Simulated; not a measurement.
Geometry relaxation, with input and output: LaF₃ (part 1 of 3)

System: LaF₃ (24 atoms in the cell).
Method: DFT, r2SCAN, plane-wave PAW, default files, scalar-relativistic, no spin polarisation.

The structure derives from an entry of the Crystallography Open Database. It belongs to a series of runs on one base structure; here: functional r2SCAN, ions relaxed at fixed cell. Figures and captions count atoms from 1; the log counts them from 0 in places.

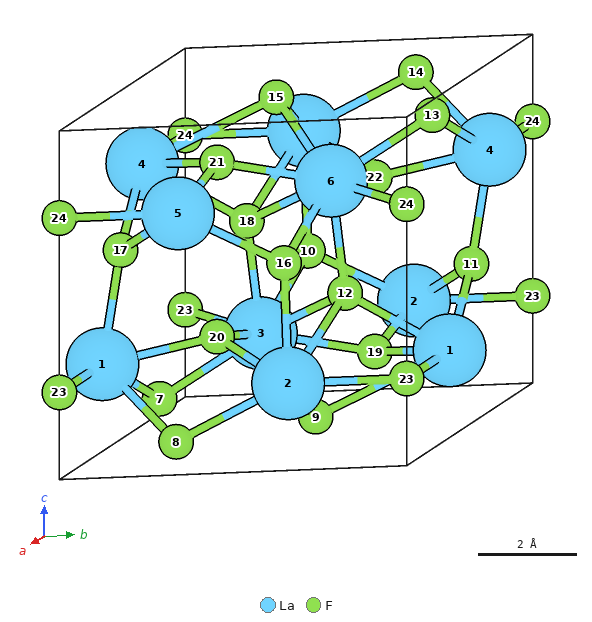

The structure as given in the input (ball-and-stick view of the cell of the calculation, seen slightly off an axis; atoms are numbered from 1 in the order of the input).

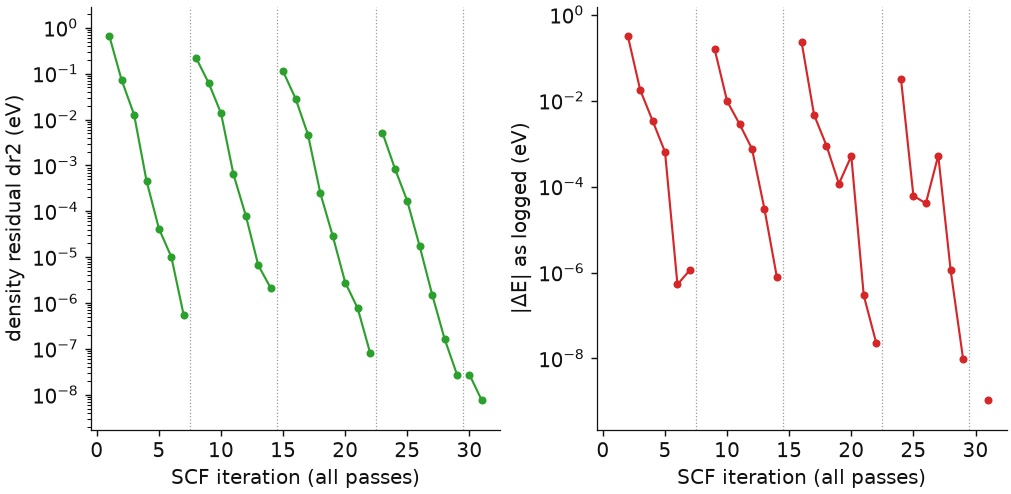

Convergence of the self-consistent field: density residual dr2 and size of the energy change against the SCF iteration. Dotted lines part the SCF passes that the log prints in full.

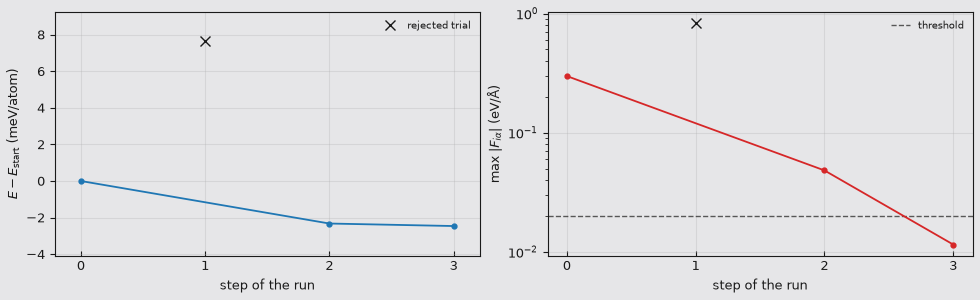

Progress of the relaxation, step by step (the first geometry is step 0 here and step 1 in the log).

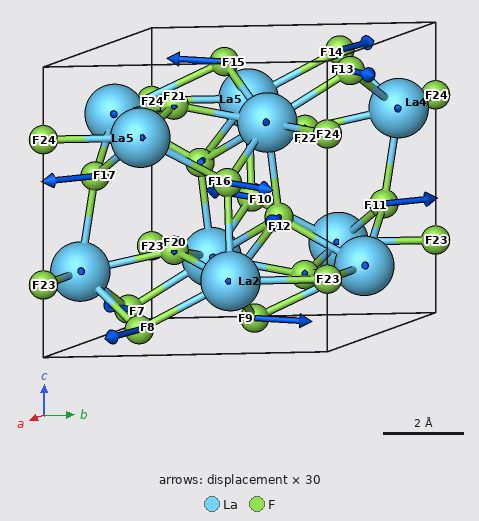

The starting structure with the displacements as blue arrows, magnified 30 times (ball-and-stick view of the cell of the calculation, seen slightly off an axis). Over 3 geometry steps the energy falls by 2.5 meV per atom. The largest force component goes from 0.3 to 0.012 eV/Å. The line search rejected the trial step at point 1 (counted from 0) and went back. The largest moves, 0.049 Å, are those of 12 atoms (F7, F8, F9, F10 and others). Largest moves by element: F 0.049 Å, La 0.005 Å. The lattice vectors keep their values. Among the contacts that change: La1–F10 3.070 → 3.031 Å, La1–F11 2.606 → 2.628 Å, La1–F12 2.475 → 2.486 Å, La1–F13 2.471 → 2.464 Å. The space group stays P-3c1 (No. 165). (Atoms are counted from 1 in the order of the input.)

The input and output of the run follow.

**The input**
```yaml
crystal:
  lattice:
    - [7.19, 0.0, 0.0]
    - [-3.595, 6.2267226532, 0.0]
    - [0.0, 0.0, 7.367]
  atoms:
    - { symbol: La, position: [0.6587, 0.0, 0.25] }
    - { symbol: La, position: [0.0, 0.6587, 0.25] }
    - { symbol: La, position: [0.3413, 0.3413, 0.25] }
    - { symbol: La, position: [0.3413, 0.0, 0.75] }
    - { symbol: La, position: [0.0, 0.3413, 0.75] }
    - { symbol: La, position: [0.6587, 0.6587, 0.75] }
    - { symbol: F, position: [0.3758, 0.0623, 0.0813] }
    - { symbol: F, position: [0.9377, 0.3135, 0.0813] }
    - { symbol: F, position: [0.6865, 0.6242, 0.0813] }
    - { symbol: F, position: [0.0623, 0.3758, 0.4187] }
    - { symbol: F, position: [0.3135, 0.9377, 0.4187] }
    - { symbol: F, position: [0.6242, 0.6865, 0.4187] }
    - { symbol: F, position: [0.6242, 0.9377, 0.9187] }
    - { symbol: F, position: [0.0623, 0.6865, 0.9187] }
    - { symbol: F, position: [0.3135, 0.3758, 0.9187] }
    - { symbol: F, position: [0.9377, 0.6242, 0.5813] }
    - { symbol: F, position: [0.6865, 0.0623, 0.5813] }
    - { symbol: F, position: [0.3758, 0.3135, 0.5813] }
    - { symbol: F, position: [0.3333333333, 0.6666666667, 0.1825] }
    - { symbol: F, position: [0.6666666667, 0.3333333333, 0.3175] }
    - { symbol: F, position: [0.6666666667, 0.3333333333, 0.8175] }
    - { symbol: F, position: [0.3333333333, 0.6666666667, 0.6825] }
    - { symbol: F, position: [0.0, 0.0, 0.25] }
    - { symbol: F, position: [0.0, 0.0, 0.75] }
kpoints:
  mp_grid: { grid: [4, 4, 3] }
scf:
  occupations: { method: fermi_dirac, width: 0.01 }
hamiltonian:
  xc: r2scan
  pseudopotentials: { kind: paw }
output:
  forces: true
  stress: true
  populations: true
  efg: { quadrupole_moments_barn: { La: 0.206 }, contact_densities: true }
relax:
  f_tol: 0.02
  max_steps: 60
```

Launch command:
```bash
dft run input.yaml --threads 4 --pin off --max-ram 8192MiB --backend cpu --events-out ev --progress --plain --runs-dir out
```

**What the program printed**
```
Warning: output.stress: scf.convergence.dr2_threshold = 1e-7 eV (the SCF's general default) is looser than the 2.4e-9 eV advised for a printed stress (1e-10 eV for each atom of the cell: 24). What an SCF threshold leaves in a stress goes as its square root, and in the free energy as the threshold itself, and one threshold admits the most on a small cell: of the crystals measured, under no hybrid functional and no lock of the moments, on runs that ended without the residual-converged pass, on stresses that held no estimate of that error, the worst erred by over 100 MPa in a component at 1e-7 eV an atom and by under 5 at 1e-10. Every solve of this run answers to scf.convergence.dr2_threshold, and the tensor of one is reported: a single SCF on the reported geometry and on this run's grids (its basis.xc_grid and basis.ecutrho_ratio typed), with scf.convergence.dr2_threshold at 2.4e-9 eV or tighter, prints it and tightens no other solve. Else set scf.convergence.dr2_threshold to 2.4e-9 eV or tighter. The threshold is an SCF's pass mark: one that does not reach it within its budget of iterations ends unconverged, or closes short of it on a stop that the run arms, and scf.convergence.dr2_threshold's page says what that costs each kind of run
La: projections on atomic orbitals take those of the free atom [Kr 4d10] 4f0 5s2 5p6 5d1 6s2, of charge +0.00 (hamiltonian.pseudopotentials.projection_atoms); the dataset's partial waves leave at most 1.9e-5 of an orbital's norm unspanned inside its sphere
La: output.efg is read without spin–orbit coupling, which moves field gradients at and beside such atoms by some per cent and up to a factor of two; PAW files take it under magnetization.noncollinear and magnetization.spin_orbit
Engine: dft, aarch64-unknown-linux-gnu
Pseudopotentials: kind: paw
Pseudopotential: La, paw, valence charge 11, recommended cutoff 500 eV (meta_gga), La.paw
Pseudopotential: F, paw, valence charge 7, recommended cutoff 500 eV (meta_gga), F.paw
Functional definition: r2SCAN
  parameter k0 = 0.174
  parameter k1 = 0.065
  parameter a1 = 4.9479
  exchange = r2scan_x(k0 = k0, k1 = k1, a1 = a1)
  correlation = r2scan_c
Crystal: 24 atoms, lattice volume = 329.822 Å³
Basis set: ecut = 500 eV, 8385 PW (Γ), exchange–correlation on 216×216×216 points (64 copies of the dense FFT grid, shifted against one another)
Bands: 120, of which v1, the nominal top of the filled ones, is band 96 counted from 1 (95 counted from 0)
Symmetry: 12 space group operations
Space group: P-3c1 (ITA 165), of the structure as read, at distance tolerance 6.9e-5 Å
k-points: 9 of 48
Non-local potential: La, projectors of the file, l = 0: 3, l = 1: 2, l = 2: 2, l = 3: 3
Non-local potential: F, projectors of the file, l = 0: 2, l = 1: 2, l = 2: 1
PAW form: soft (Blöchl's): semilocal exchange-correlation on the pseudo side does not see the compensation charge
PAW frozen core: La, regenerated for the run's functional (the file was generated under x = pbe(κ = 0.804, μ = 0.2195149727645171), c = pbe(β = 0.06672455060314922))
PAW frozen core: F, regenerated for the run's functional (the file was generated under x = pbe(κ = 0.804, μ = 0.2195149727645171), c = pbe(β = 0.06672455060314922))
PAW one-centre angular grid: La, 974 points (default); XC on 160 Gauss nodes
PAW one-centre angular grid: F, 302 points (default); XC on 160 Gauss nodes
Initial density: superposition of atomic densities (neutral atoms: chi_scale 0, normalization atom), corrected by the library's trained network
Initial wavefunctions: pseudopotential atomic-orbital guess
Functional: x = r2scan, c = r2scan; τ floored in thin density (d = 2e-4 eV/Å³)
SCF iter   1: F=—  HF=-52219.291066 eV  |F-HF|=—  |Δ(HF+E_count)|=         —  Δρ=1.33e-2  dr2=6.70e-1  dr2_τ=6.46e-1  ethr=1.77e-3  ⟨swp⟩=4.4  Hψ=4056  notcnv=0
preconditioner: auto → Resta (q_TF=auto, 2.493 Å⁻¹)  ε∞=3.9  [insulator: Δε(μ)=7.754 eV  Ē_g=16.614 eV  σ=0.010 eV  W_gap=1.00  n_scr=82 (ndim 8)  ℏωp=28.3 eV  f_vac=0.042  D(μ)=0.00/eV (n_scr^D=0)  ε∞_Penn≈3.9]
SCF iter   2: F=—  HF=-52219.615304 eV  |F-HF|=—  |Δ(HF+E_count)|=   3.24e-1  Δρ=5.46e-3  dr2=7.18e-2  dr2_τ=1.19e-2  ethr=3.49e-4  ⟨swp⟩=3.6  Hψ=2370  notcnv=0
SCF iter   3: F=—  HF=-52219.597496 eV  |F-HF|=—  |Δ(HF+E_count)|=   1.78e-2  Δρ=2.04e-3  dr2=1.28e-2  dr2_τ=1.22e-3  ethr=3.74e-5  ⟨swp⟩=5.3  Hψ=2492  notcnv=0  defer=1
SCF iter   4: F=—  HF=-52219.594092 eV  |F-HF|=—  |Δ(HF+E_count)|=   3.40e-3  Δρ=4.46e-4  dr2=4.61e-4  dr2_τ=4.40e-5  ethr=6.67e-6  ⟨swp⟩=7.1  Hψ=2648  notcnv=0  defer=2
SCF iter   5: F=—  HF=-52219.594731 eV  |F-HF|=—  |Δ(HF+E_count)|=   6.38e-4  Δρ=1.36e-4  dr2=4.18e-5  dr2_τ=3.66e-6  ethr=2.40e-7  ⟨swp⟩=2.7  Hψ=2187  notcnv=0  defer=2
SCF iter   6: F=—  HF=-52219.594730 eV  |F-HF|=—  |Δ(HF+E_count)|=   5.27e-7  Δρ=6.94e-5  dr2=1.01e-5  dr2_τ=9.86e-7  ethr=5.21e-9  ⟨swp⟩=4.0  Hψ=3654  notcnv=0
SCF iter   7: F=-52219.594729 eV  HF=-52219.594729 eV  |F-HF|=1.83e-7  |Δ(HF+E_count)|=   1.14e-6  Δρ=1.21e-5  dr2=5.35e-7  dr2_τ=2.71e-8  ethr=5.21e-9  ⟨swp⟩=4.0  Hψ=3617  notcnv=0
SCF 1 converged in 7 iterations: F = -52219.594729 eV  dr2 = 5.35e-7
  greatest PAW one-centre occupation: 0.969 electrons in one spin orbital (limit 2), on the La atom at site 5 (counted from 0), in its partial waves of l = 0
relax step   1: F+E_penalty+E_count = -52219.59472874 eV  Δ(F+E_penalty+E_count) = +0.000e0 eV  max|allowed force component| = 2.990e-1 eV/Å  Δτ_max = 0.0000 Å  (7 SCF iters, dr2 threshold 1.00e-5 eV, accepted)
Initial density: handed on by an earlier stage of this run
Initial wavefunctions: those handed on with the density
iter 1 solved again at ethr=1.12e-4 eV; its pass at ethr=3.10e-3 eV (dr2=2.15e-1 eV) is discarded
SCF iter   1: F=—  HF=-52219.267091 eV  |F-HF|=—  |Δ(HF+E_count)|=         —  Δρ=1.13e-2  dr2=2.18e-1  dr2_τ=7.21e0  ethr=1.12e-4  ⟨swp⟩=3.9  Hψ=5129  notcnv=0  defer=2
preconditioner: auto → Resta (q_TF=auto, 2.493 Å⁻¹)  ε∞=4.5  [insulator: Δε(μ)=6.922 eV  Ē_g=14.601 eV  σ=0.010 eV  W_gap=1.00  n_scr=82 (ndim 8)  ℏωp=27.4 eV  f_vac=0.044  D(μ)=0.00/eV (n_scr^D=0)  ε∞_Penn≈4.5]
SCF iter   2: F=—  HF=-52219.423374 eV  |F-HF|=—  |Δ(HF+E_count)|=   1.56e-1  Δρ=5.21e-3  dr2=6.30e-2  dr2_τ=6.12e-3  ethr=1.12e-4  ⟨swp⟩=5.2  Hψ=2504  notcnv=0
SCF iter   3: F=—  HF=-52219.413668 eV  |F-HF|=—  |Δ(HF+E_count)|=   9.71e-3  Δρ=2.69e-3  dr2=1.37e-2  dr2_τ=1.94e-3  ethr=3.28e-5  ⟨swp⟩=6.8  Hψ=2554  notcnv=0  defer=2
SCF iter   4: F=—  HF=-52219.410804 eV  |F-HF|=—  |Δ(HF+E_count)|=   2.86e-3  Δρ=5.36e-4  dr2=6.39e-4  dr2_τ=1.08e-4  ethr=7.13e-6  ⟨swp⟩=4.3  Hψ=2366  notcnv=0  defer=1
SCF iter   5: F=—  HF=-52219.411562 eV  |F-HF|=—  |Δ(HF+E_count)|=   7.58e-4  Δρ=1.59e-4  dr2=7.96e-5  dr2_τ=4.64e-6  ethr=3.33e-7  ⟨swp⟩=2.2  Hψ=1931  notcnv=0
SCF iter   6: F=—  HF=-52219.411593 eV  |F-HF|=—  |Δ(HF+E_count)|=   3.07e-5  Δρ=5.13e-5  dr2=6.65e-6  dr2_τ=5.12e-7  ethr=4.15e-8  ⟨swp⟩=2.0  Hψ=1943  notcnv=0
SCF iter   7: F=-52219.411593 eV  HF=-52219.411594 eV  |F-HF|=9.34e-7  |Δ(HF+E_count)|=   7.98e-7  Δρ=2.91e-5  dr2=2.12e-6  dr2_τ=1.46e-7  ethr=2.91e-9  ⟨swp⟩=4.0  Hψ=3626  notcnv=0
SCF 2 converged in 7 iterations: F = -52219.411593 eV  dr2 = 2.12e-6
relax step   2: F+E_penalty+E_count = -52219.41159275 eV  Δ(F+E_penalty+E_count) = +1.831e-1 eV  max|allowed force component| = 8.349e-1 eV/Å  Δτ_max = 0.0985 Å  (7 SCF iters, dr2 threshold 5.59e-6 eV, rejected (line search))
```

Timing: the run behind this (24 atoms in its input) took 62 s of wall time on 4 threads of Arm Neoverse V2, with a peak memory of 2.1 GiB. The host was shared with other jobs. The program was a development build.
